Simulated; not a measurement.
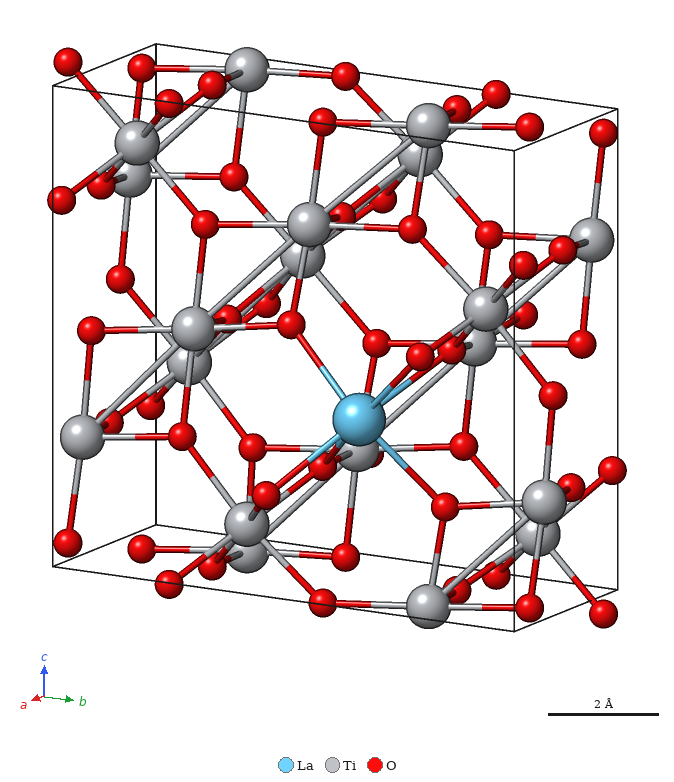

**Figure 1.** The structure (ball-and-stick view of the cell of the calculation, seen slightly off an axis). An atom can appear more than once, as a periodic image.

Single-point calculation of LaTi15O32 (part 1 of 2)

LaTi15O32 (defect cell, 48 atoms in the cell), computed with DFT PBE, scalar-relativistic, plane waves, PAW, spin-polarised.

The structure derives from a Materials Project entry.

**Log**
```
Warning: checkpoint.read: spin seed differs: saved 897e0d125698…, current 083a080d8c0e…; the loaded state replaces the seed-built initial guess (but the starting_ns of a DFT+U solve that opens without the state's occupation matrices), so the run may converge into the producing seed's basin, or, where the symmetry group that follows from this deck's starting moments and starting_ns does not hold the saved magnetisation, lose that magnetisation at its first build. Where atoms have moved since the state was saved, this difference can also decide whether moments are moved with them. A self-consistent run of this deck without the state starts from its starting moments and, under a DFT+U term, its starting_ns
La: projections on atomic orbitals take those of the free atom [Kr 4d10] 4f0 5s2 5p6 5d1 6s2, of charge +0.00 (hamiltonian.pseudopotentials.projection_atoms); the dataset's partial waves leave at most 1.9e-5 of an orbital's norm unspanned inside its sphere
scf.n_extra_bands = 18 over 192 filled bands (N_el = 383.0): the run solves 210 bands
Engine: dft, x86_64-unknown-linux-gnu
Pseudopotentials: kind: paw
Pseudopotential: La, paw, valence charge 11, recommended cutoff 420 eV (normal), La.paw
Pseudopotential: Ti, paw, valence charge 12, recommended cutoff 420 eV (normal), Ti.paw
Pseudopotential: O, paw, valence charge 6, recommended cutoff 420 eV (normal), O.paw
Functional definition: PBE
  parameter kappa = 0.804
  parameter beta = 0.06672455060314922
  exchange = pbe_x(kappa = kappa, mu = beta*pi^2/3)
  correlation = pbe_c(beta = beta)
Crystal: 48 atoms, lattice volume = 514.090 Å³
Basis set: ecut = 420 eV, 10071 PW (Γ), exchange–correlation on 90×120×120 points (8 copies of the dense FFT grid, shifted against one another)
Bands: 210, of which v1, the nominal top of the filled ones, is band 192 counted from 1 (191 counted from 0)
Symmetry: 1 space group operations
Space group: P1 (ITA 1), of the structure as read, at distance tolerance 8.0e-5 Å
k-points: 8
Non-local potential: La, projectors of the file, l = 0: 3, l = 1: 2, l = 2: 2, l = 3: 3
Non-local potential: Ti, projectors of the file, l = 0: 3, l = 1: 2, l = 2: 3, l = 3: 1
Non-local potential: O, projectors of the file, l = 0: 2, l = 1: 2, l = 2: 1
PAW form: soft (Blöchl's): semilocal exchange-correlation on the pseudo side does not see the compensation charge
PAW one-centre angular grid: La, 590 points (default); XC on 64 Gauss nodes
PAW one-centre angular grid: Ti, 590 points (default); XC on 64 Gauss nodes
PAW one-centre angular grid: O, 110 points (default); XC on 64 Gauss nodes
Initial density: read from a saved state, or passed on in memory by an earlier SCF of this step, an earlier step, the calling program or the single point that the run made first
Stability of the state it starts from, as read at its close in the collinear treatment: not read negative (Ritz values of 1 − χ₀K, real part plus size of imaginary part, from 0.97 to 1.1, by its mixing steps under no symmetry); its run was given moments
Initial wavefunctions: pseudopotential atomic-orbital guess
Functional: x = pbe(κ = 0.804, μ = 0.2195149727645171), c = pbe(β = 0.06672455060314922)
iter 1 solved again at ethr=2.95e-8 eV; its pass at ethr=3.10e-3 eV (dr2=1.13e-4 eV) is discarded
SCF iter   1: F=—  HF=-61965.740621 eV  |F-HF|=—  |Δ(HF+E_count)|=         —  Δρ=1.55e-6 (↑1.47e-6 ↓1.55e-6)  dr2=5.71e-8  dr2_m=9.44e-11  M=-0.000 μB ∫|m|=0.000 μB  β_m=0.30  ethr=2.95e-8  ⟨swp⟩=4.9  Hψ=24390  notcnv=0
preconditioner: auto → Resta (q_TF=auto, 2.598 Å⁻¹)  ε∞=9.7  [insulator: Δε(μ)=0.106 eV  Ē_g=8.961 eV  σ=0.050 eV  W_gap=0.62  n_scr=156 (ndim 8)  ℏωp=26.5 eV  f_vac=0.021  D(μ)=8.44/eV (n_scr^D=46)  ε∞_Penn≈9.7]
spin=Collinear: Resta preconditioning applied to the charge; magnetization (m = ρ↑ − ρ↓) channel mixes plain (no charge-response kernel on spin).
SCF iter   2: F=—  HF=-61965.740208 eV  |F-HF|=—  |Δ(HF+E_count)|=   4.13e-4  Δρ=8.75e-7 (↑8.75e-7 ↓8.60e-7)  dr2=2.10e-8  dr2_m=7.31e-11  M=-0.000 μB ∫|m|=0.000 μB  β_m=0.40  ethr=1.49e-11  ⟨swp⟩=6.9  Hψ=12962  notcnv=0
SCF iter   3: F=-61965.740208 eV  HF=-61965.740208 eV  |F-HF|=1.91e-9  |Δ(HF+E_count)|=   4.28e-9  Δρ=6.24e-7 (↑6.03e-7 ↓6.24e-7)  dr2=1.17e-8  dr2_m=4.98e-11  M=-0.000 μB ∫|m|=0.000 μB  ethr=5.49e-12  ⟨swp⟩=1.0  Hψ=6784  notcnv=0
SCF 1 converged in 3 iterations: F = -61965.740208 eV  dr2 = 1.17e-8
  greatest PAW one-centre occupation: 0.999 electrons in one spin orbital (limit 2), on the Ti atom at site 3 (counted from 0), in its partial waves of l = 0
NSCF: frozen V_eff on 8 k-points
SCF converged after 3 iterations
Magnetization: -0.0000 μB (191.5000 up, 191.5000 down)
Absolute magnetization: 0.0001 μB (∫|ρ↑−ρ↓|, with the PAW one-centre terms)
Spin contamination: 0.0000 ħ² per cell (⟨S²⟩ above its minimum at these occupations)
Per-site moments (μB) at R_I (Å): [(3.067983114149093e-8, 0.9200994689713784), (7.021144181155241e-7, 0.7924580705404718), (6.818494885723759e-7, 0.7925072239060075), (3.7836264317878336e-7, 0.7803153149828844), (5.42147564952022e-7, 0.7894933133465676), (4.97169888979779e-7, 0.7591582345852443), (4.948229152696771e-7, 0.7590109637463813), (5.368554301860983e-7, 0.7911512046312317), (5.189185912058166e-7, 0.7761320517122227), (6.581896327521637e-7, 0.7927212738432692), (4.99208504787758e-7, 0.7555850244146671), (5.331269002533978e-7, 0.7766872398130472), (6.519765491641854e-7, 0.7914615223362862), (5.180028828457924e-7, 0.7760476812902488), (5.329889404679254e-7, 0.7762761327972436), (5.046431954756443e-7, 0.755873053916996), (-1.0290145134005319e-6, 0.7927909221314765), (-1.0526176375633483e-6, 0.7803153149828844), (-1.0017243894265352e-6, 0.7555850244146671), (-1.0582184077302322e-6, 0.7929735691575548), (-1.6075404951212842e-6, 0.7978990766552074), (-1.1466891012401122e-6, 0.7894933133465676), (-9.923739177374626e-7, 0.8140678540436546), (-1.6533868213444788e-6, 0.7969979615691918), (-1.0641836205305194e-6, 0.7924580705404718), (-1.0087029392339252e-6, 0.755873053916996), (-1.0474017892763267e-6, 0.7803388885762896), (-1.027911509234719e-6, 0.7925072239060075), (-1.6127220049487968e-6, 0.7977436297982796), (-1.1386578519681753e-6, 0.7911512046312317), (-9.934859540563372e-7, 0.8141531775059031), (-1.6596393621690595e-6, 0.7976543240911098), (-2.0532728062143287e-6, 0.7937149356743252), (-8.706907247864773e-7, 0.8071038427480719), (-4.808731629760873e-7, 0.7761320517122227), (-2.115404220119766e-6, 0.7931233339906576), (-2.059810145892014e-6, 0.7914615223362862), (-4.866922580344825e-7, 0.7760476812902488), (-8.672985120485157e-7, 0.8061776940683204), (-2.0368968218160478e-6, 0.7927212738432692), (-1.7632952353377437e-6, 0.7591582345852443), (-1.8164822944926996e-6, 0.7924155012117969), (-1.7508619051443334e-6, 0.7914762023549707), (-9.35228189720313e-7, 0.7992967711198037), (-1.7573673117335862e-6, 0.7590109637463813), (-1.8009209564178729e-6, 0.7915716964326543), (-1.7614579148275046e-6, 0.7923787439654543), (-9.432326079904226e-7, 0.7989101805377092)]
Free energy (F): -61965.740208 eV
Harris-Foulkes:  -61965.740208 eV  (|F-HF|=1.91e-9)
Internal energy: -61965.729656 eV  (E = F + TS)
E sigma→0 (E₀):  -61965.734932 eV
Entropy (-TS):   -0.010552 eV (-0.220 meV/atom)
Fermi energy:    8.852610 eV
--- Per-component energies (eV) ---
  E_band       = -2950.028690
  E_kinetic    = 9905.214729
  E_local      = -24749.270289  (includes V_loc(G=0)·N_el)
  E_nonlocal   = 1669.538611
  E_hartree    = 9474.924315
  E_xc         = -3985.745939
  E_vxc        = -5020.495027  (∫ρ·V_xc dr)
  E_paw        = -26149.053815  (= ΣΔE_a)
  E_vpaw       = -3704.950450  (= ΣTr[D̂ρ^β])
  E_aug_tail   = 0.081022  (compensation charges beyond the density's cutoff)
  E_ewald      = -28131.418291
  E_smearing   = -0.010552  (= −TS)
  E_closure    = -0.000000  (closes the sum)
  Σ components = -61965.740208   (vs F -61965.740208, Δ=0.00e0)
--- Forces (eV/Å), atoms counted from 1 ---
  atom   1  La     0.00559340    -0.00221367    -0.02078751
  atom   2  Ti     0.00132346    -0.00152910    -0.00029797
  atom   3  Ti    -0.00257392     0.00181237     0.00154921
  atom   4  Ti     0.00110167    -0.00162823     0.00133361
  atom   5  Ti    -0.00105086     0.00417218    -0.00542696
  atom   6  Ti     0.00106008    -0.00097416    -0.00197234
  atom   7  Ti    -0.00373515    -0.00226380    -0.00302965
  atom   8  Ti     0.00241199    -0.00053753    -0.00558519
  atom   9  Ti    -0.00077938    -0.00051470     0.00131697
  atom  10  Ti    -0.00740110    -0.00440696    -0.00592358
  atom  11  Ti    -0.01170939    -0.00506810     0.01307938
  atom  12  Ti    -0.00436128    -0.00322974     0.00240955
  atom  13  Ti     0.00557263     0.00825332    -0.00446395
  atom  14  Ti     0.00466060    -0.00374446     0.00281366
  atom  15  Ti     0.00170562     0.00461041     0.00152890
  atom  16  Ti     0.00666338    -0.00644000     0.02130636
  atom  17  O     -0.00065642    -0.00228932     0.00249766
  atom  18  O     -0.00025574    -0.00199162    -0.00095820
  atom  19  O      0.00780683     0.00230601    -0.00390721
  atom  20  O     -0.00280692    -0.00061662     0.00280057
  atom  21  O      0.00029103    -0.00209657    -0.00269086
  atom  22  O      0.00282841    -0.00098760    -0.00070363
  atom  23  O      0.00385521     0.00279317     0.01105266
  atom  24  O      0.00145912     0.00232689     0.00087487
  atom  25  O     -0.00060045     0.00114937     0.00324495
  atom  26  O     -0.00387298    -0.00135166    -0.00103480
  atom  27  O      0.00296041     0.00122351     0.00035802
  atom  28  O      0.00409781    -0.00139643     0.00179090
  atom  29  O      0.00128980    -0.00088404     0.00166346
  atom  30  O     -0.00465345     0.00026965    -0.00158033
  atom  31  O      0.00323690     0.00554108     0.00789523
  atom  32  O     -0.00066841     0.00096210     0.00134034
  atom  33  O      0.00145977     0.00134146     0.00049365
  atom  34  O     -0.00182961     0.00494126     0.00410817
  atom  35  O     -0.00011930     0.01752307    -0.00551243
  atom  36  O     -0.00493649     0.00024365     0.00000066
  atom  37  O      0.00406955    -0.00346848     0.00233527
  atom  38  O     -0.00341690    -0.01251224    -0.01006151
  atom  39  O      0.00059912    -0.00508656     0.00321684
  atom  40  O     -0.00292152     0.00087349     0.00237026
  atom  41  O      0.00140969     0.00493230    -0.00110623
  atom  42  O     -0.00052983    -0.00095588     0.00086442
  atom  43  O     -0.00290521    -0.00177385     0.00486798
  atom  44  O      0.00844712     0.00085935    -0.01175284
  atom  45  O     -0.00608187     0.00329973    -0.00691586
  atom  46  O      0.00246413    -0.00055823     0.00562564
  atom  47  O      0.00035298    -0.00019639     0.00021291
  atom  48  O     -0.00885990    -0.00071433    -0.00908336
  max |Σ_I F_I| component: 1.58e-4 eV/Å
--- Band table (eV; the first three rows and the last of 16) ---
  k-point 0 ↑: bands = ["-47.8261", "-47.8177", "-47.7790", "-47.7712", "-47.7445", "-47.7290", "-47.6945", "-47.6754", "-47.6745", "-47.6569", "-47.6553", "-47.6407", "-47.4409", "-47.4314", "-47.3900", "-24.3558", "-24.2482", "-24.2464", "-24.1624", "-24.1327", "-24.1144", "-24.0941", "-24.0860", "-24.0681", "-24.0609", "-24.0531", "-24.0345", "-24.0321", "-24.0196", "-24.0008", "-23.9945", "-23.9859", "-23.9789", "-23.9775", "-23.9741", "-23.9626", "-23.9582", "-23.9449", "-23.9344", "-23.9333",
      "-23.9299", "-23.9266", "-23.9218", "-23.9003", "-23.8976", "-23.8954", "-23.8939", "-23.8905", "-23.8758", "-23.8655", "-23.8396", "-23.8075", "-23.7945", "-23.6921", "-23.6824", "-23.6808", "-23.6717", "-23.6488", "-23.6313", "-23.6126", "-20.2290", "-9.0077", "-8.8248", "-8.5857", "-8.4928", "-8.3840", "-8.2472", "-8.1036", "-8.0036", "-7.9367", "-7.8255", "-7.8014", "-7.7749", "-7.7432", "-7.7370", "-7.7115", "-7.6968", "-7.6842", "-7.6510", "-7.5967",
      "-7.5947", "-7.5920", "-7.5822", "-7.5539", "-7.5463", "-7.5173", "-7.4960", "-7.3863", "-7.3847", "-7.3747", "-7.3246", "-7.2814", "-7.2543", "-3.5673", "-3.4271", "-3.3201", "3.5000", "3.6917", "3.7570", "3.9461", "4.2307", "4.2528", "4.2693", "4.3812", "4.4270", "4.4535", "4.5471", "4.5678", "4.5850", "4.5896", "4.6636", "4.6940", "4.7433", "4.7764", "4.7921", "4.8412", "4.8722", "4.8924", "5.0071", "5.0082",
      "5.0521", "5.1684", "5.2165", "5.2489", "5.3276", "5.3461", "5.3578", "5.4457", "5.4520", "5.5045", "5.5878", "5.5995", "5.6343", "5.6487", "5.7580", "5.7800", "5.8330", "5.8735", "5.9298", "6.0572", "6.0720", "6.1831", "6.2580", "6.2637", "6.2684", "6.2717", "6.3327", "6.4423", "6.4429", "6.4728", "6.5555", "6.5996", "6.6850", "6.6963", "6.7803", "6.8364", "6.8406", "6.9598", "6.9904", "7.0232",
      "7.2425", "7.2636", "7.2735", "7.2896", "7.3184", "7.4052", "7.4205", "7.4567", "7.4881", "7.6172", "7.7249", "7.7689", "7.8071", "7.8377", "7.8447", "7.8546", "7.8825", "7.9052", "7.9487", "8.0264", "8.1344", "8.1539", "8.2720", "8.3245", "8.3687", "8.4108", "8.4827", "8.5310", "8.5750", "8.6189", "8.6708", "9.0668", "10.9688", "11.0980", "11.4309", "11.4444", "11.4733", "11.4954", "11.5187", "11.5853",
      "11.6333", "11.6884", "11.7020", "11.7163", "11.7264", "11.7952", "11.8616", "11.8713", "11.9311", "11.9502"]
```

The run behind this (48 atoms in its input, 3 SCF iterations) took 2.3 min on 4 threads of Intel Xeon 6975P-C (Granite Rapids), with a peak memory of 3.7 GiB. The command was `dft run input.yaml --threads 4 --pin off --max-ram 10240MiB --backend cpu --events-out ev --progress --plain --runs-dir out`. The host was shared, so the time is rough. The program was a development build.
